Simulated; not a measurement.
# Infrared lines of BeSe

BeSe (space group F4̄3m, No. 216); a = 5.181 Å. Zone-centre modes computed with PBE by density-functional perturbation theory on 4 × 4 × 4 wavevectors (a plane-wave cutoff of 1197 eV and 8 × 8 × 8 k-points). Each line is drawn with a width of 8 cm⁻¹, chosen for the plot; the lines are those of transverse modes, and the longitudinal ones of polar modes lie higher.

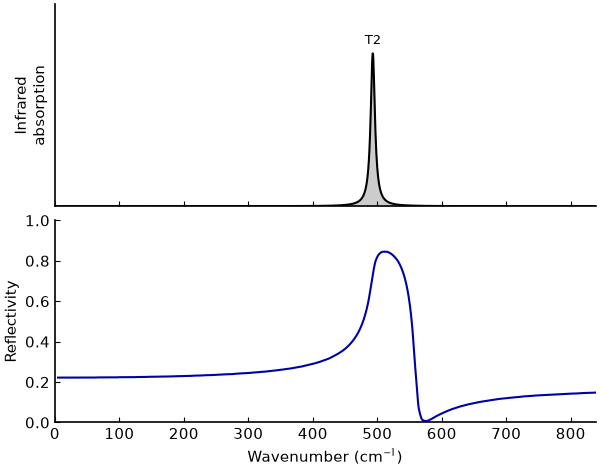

With two atoms in the primitive cell there are 3 optical modes. The two transverse ones lie at 493.1 cm⁻¹; the longitudinal one is lifted by its electric field. The vibrations raise the dielectric constant from 5.98 (electrons alone) to 7.73. By the Lyddane–Sachs–Teller relation the longitudinal partner of the single infrared mode then lies at 561 cm⁻¹. More than 80 % of the light is reflected from about 500 to 530 cm⁻¹: the reststrahlen band. The reflectivity treats each mode as an oscillator whose damping is assumed to be 2 % of its frequency.

Run time: 18 min on 2 threads of Arm Neoverse N1, shared host (DFPT phonons, PBE, BeSe, 2 atoms, k-mesh 8×8×8, cutoff 1197.3 eV, q-mesh 4×4×4).
